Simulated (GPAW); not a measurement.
# Sc: plasmons and their dispersion

Wanted: the plasmon energy of Sc and how it moves with q.

Program: GPAW 26.7.0. Level of theory: DFT, PBE, plane-wave PAW (GPAW data sets), scalar-relativistic, RPA, finite momentum transfer. Results are calculated unless marked as measured.

**1. The starting structure**

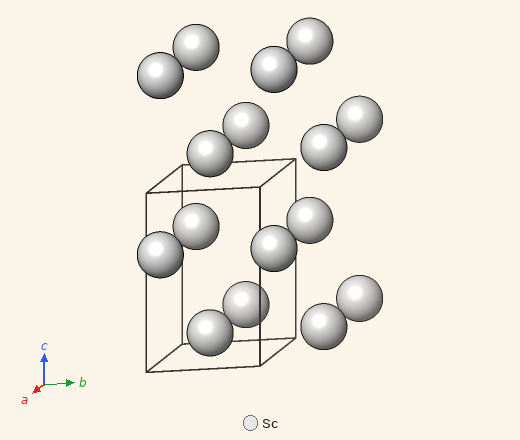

The cell as given, slightly off an axis (scandium white). 2×2×2 cells are drawn.

Structure file:

```cif
data_structure
_symmetry_space_group_name_H-M 'P6_3/mmc'
_symmetry_Int_Tables_number 194
_cell_length_a 3.3090
_cell_length_b 3.3090
_cell_length_c 5.2733
_cell_angle_alpha 90.000
_cell_angle_beta 90.000
_cell_angle_gamma 120.000
_cell_volume 50.00
loop_
_atom_site_label
_atom_site_type_symbol
_atom_site_symmetry_multiplicity
_atom_site_Wyckoff_symbol
_atom_site_fract_x
_atom_site_fract_y
_atom_site_fract_z
_atom_site_occupancy
Sc1 Sc 2 c 0.66667 0.33333 0.75000 1
```

**2. Bands for the response**

The response needs many more empty bands than the density does.

This step: DFT, PBE, plane-wave PAW (GPAW data sets), scalar-relativistic, bands at fixed density (GPAW 26.7.0).

The input, nscf.py:

```python
from ase.dft.bandgap import bandgap
from gpaw import GPAW, FermiDirac

calc = GPAW('gs.gpw').fixed_density(kpts={'size': (15, 15, 8), 'gamma': True}, nbands=55, convergence={'bands': 49},
                                    occupations=FermiDirac(0.05), txt='nscf.txt')
print('gap (eV)', bandgap(calc, output=None)[0])
print('direct gap (eV)', bandgap(calc, direct=True, output=None)[0])
print('top band over the Fermi level (eV)', min(calc.get_eigenvalues(kpt=k)[48] for k in range(len(calc.get_ibz_k_points()))) - calc.get_fermi_level())
calc.write('full.gpw', mode='all')
```

Started as:

```console
OMP_NUM_THREADS=1 python nscf.py
```

Numbers of over 12 decimals in the logs are rounded to 6 here.

What it wrote:

```text
Diagonalizing LCAO Hamiltonian
Converting LCAO to pw mode
convergence criteria:
- Maximum integral of absolute [eigenst]ate change: 4e-08 eV^2 / valence electron
maximum number of iterations: 150

SCF iterations
|iter     |      energy | eigst |  dens |
|iter:   1||             | +3.82 |       |
|iter:   2||             | +2.57 |       |
|iter:   3||             | +1.70 |       |
[...]
|iter:  13||             | -6.73 |       |
|iter:  14||             | -7.25 |       |
|iter:  15||             | -7.60c|       |
SCF steps: 15
  __  _  _
 | _ |_)|_||  |
 |__||  | ||/\| - 26.7.0

Versions:
  Python: 3.12.14
  ASE:    3.29.0
  Numpy:  2.5.5
  Scipy:  1.18.1
  Libxc:  7.0.0

Input parameters:
  mode=PW(ecut=500.0),
  convergence={'bands': 49},
  gpts=array([18, 18, 28]),
  kpts=MonkhorstPack(size=(15, 15, 8), gamma=True),
  maxiter=150,
  nbands=55,
  occupations=Occupations(name='fermi-dirac', width=0.05, fixmagmom=False),
  parallel={},
  xc=XC(name='PBE')

--- standard output ---
gap (eV) 0.0
direct gap (eV) 0.0
top band over the Fermi level (eV) 34.507040
```

The job ended after 11 min (1 thread of Intel Xeon at 2.50GHz (Skylake/Cascade Lake), shared host; peak memory 0.41 GiB).

**3. Loss at finite momentum**

At finite momentum transfer the loss function −Im 1/ε shows plasmons and single-particle transitions.

This step: DFT, PBE, plane-wave PAW (GPAW data sets), scalar-relativistic, RPA, finite momentum transfer (GPAW 26.7.0).

The input, eels.py:

```python
import numpy as np
from gpaw.response.df import DielectricFunction

df = DielectricFunction('full.gpw', frequencies={'type': 'nonlinear', 'domega0': 0.03, 'omega2': 8},
                        ecut=50,
                        eta=0.15,
                        nbands=49,
                        txt='df.txt')
for i, q_c in enumerate([[0.0666666667, 0.0000000000, 0.0000000000], [0.1333333333, 0.0000000000, 0.0000000000], [0.2000000000, 0.0000000000, 0.0000000000], [0.2666666667, 0.0000000000, 0.0000000000], [0.3333333333, 0.0000000000, 0.0000000000], [0.4000000000, 0.0000000000, 0.0000000000]]):
    df.get_eels_spectrum(xc='RPA', q_c=np.array(q_c), filename=f'eels_{i}.csv')
```

Started as:

```console
OMP_NUM_THREADS=1 python eels.py
```

What it wrote:

```text
Using integrator: PointIntegrator
NonLinearFrequencyDescriptor(from 0.000 to 89.957 eV, 531 points)
Nonperiodic BCs:  [False False False]
Using integrator: PointIntegrator
NonLinearFrequencyDescriptor(from 0.000 to 89.957 eV, 531 points)
Nonperiodic BCs:  [False False False]
Using integrator: PointIntegrator

Calculating chi0 body with:
    Ground state adapter containing:
    Number of spins: 1
    Number of kpoints: 1800
    Number of irreducible kpoints: 192
    Number of completely occupied states: 8
    Number of partially occupied states: 14

    Linear response parametrization:
    q_c: [0.0666666667, 0.0, 0.0]
    Number of frequency points: 531
    Planewave cutoff: 50.0
    Number of bands: 49
    Number of planewaves: 37
    Broadening (eta): 0.15

Integrating chi0 body.

Symmetries of q_c:
    Direct symmetries (Uq -> q): 2
    Indirect symmetries (TUq -> q): 0
In total 2 allowed symmetries.

960 groups of equivalent kpoints. 46.666667% reduction.

Integral kind: spectral function
```

Wall time 23 min (1 thread); peak memory 0.25 GiB.

Read-outs, printed or worked out from the files:

```
centre of weight of the strongest loss peak in the window : 13.19 eV
```

The loss function −Im 1/ε(q,E) has structure finer than the step of the table below, so its rows give means over 5 eV, whole bins alone (the curve runs from 0 to 34.3 eV). Peaks (eV: height): q = 0.15 Å⁻¹ 12.9: 3.10; q = 0.29 Å⁻¹ 13.0: 2.89; q = 0.44 Å⁻¹ 13.6: 2.74; q = 0.58 Å⁻¹ 13.7: 2.43; q = 0.73 Å⁻¹ 14.0: 1.92, 15.6: 1.97.

The momentum lies along (0.87, 0.50, 0.00); shown as far as the bands summed reach, 34 eV; sum at mesh points, not converged in k. Table of loss function −Im 1/ε(q,E) by energy loss; means over each step:

| energy loss (eV) | q = 0.15 Å⁻¹ | q = 0.29 Å⁻¹ | q = 0.44 Å⁻¹ | q = 0.58 Å⁻¹ | q = 0.73 Å⁻¹ | q = 0.88 Å⁻¹ |
| --- | --- | --- | --- | --- | --- | --- |
| 5 | 0.207 | 0.226 | 0.247 | 0.265 | 0.274 | 0.274 |
| 10 | 0.828 | 0.766 | 0.671 | 0.581 | 0.517 | 0.466 |
| 15 | 1.58 | 1.59 | 1.59 | 1.55 | 1.45 | 1.29 |
| 20 | 0.152 | 0.163 | 0.183 | 0.216 | 0.267 | 0.344 |
| 25 | 0.0552 | 0.0570 | 0.0605 | 0.0654 | 0.0732 | 0.0854 |
| 30 | 0.178 | 0.166 | 0.162 | 0.158 | 0.152 | 0.146 |

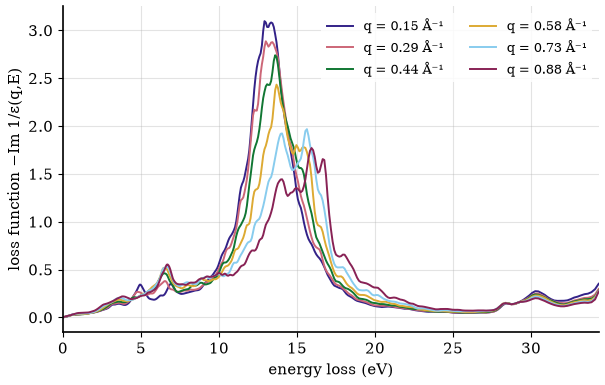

Loss function −Im 1/ε(q,E), plotted against energy loss.

**4. Summary of results**

```
centre of weight of the strongest loss peak in the window (loss at finite momentum, q = 0.15 per Å) : 13.2 eV
```

**Reading.** At q = 0.15 Å⁻¹ the loss function has distinct maxima near 4.9 eV and 12.9 eV. Loss at finite momentum: the centre of weight of the main loss peak, taken over the points above half height, moves from 13.2 eV at q = 0.15 Å⁻¹ to 15.3 eV at 0.88 Å⁻¹. Heights and fine structure depend on the k-mesh and the broadening typed. The window ends at 34 eV, and stronger loss can lie above it. 

[Machine, clock and banner lines and Python warnings are left out of the logs.]

[Logs are printed without paths, hosts, clocks, repeated set-up lines and the standing remarks that a program may print on its own settings, such as how far it seeks lower states.]

[Hosts, paths, dates, database ids (printed as entryN), source tags and the programs' standing remarks are cut or masked in the printed files.]
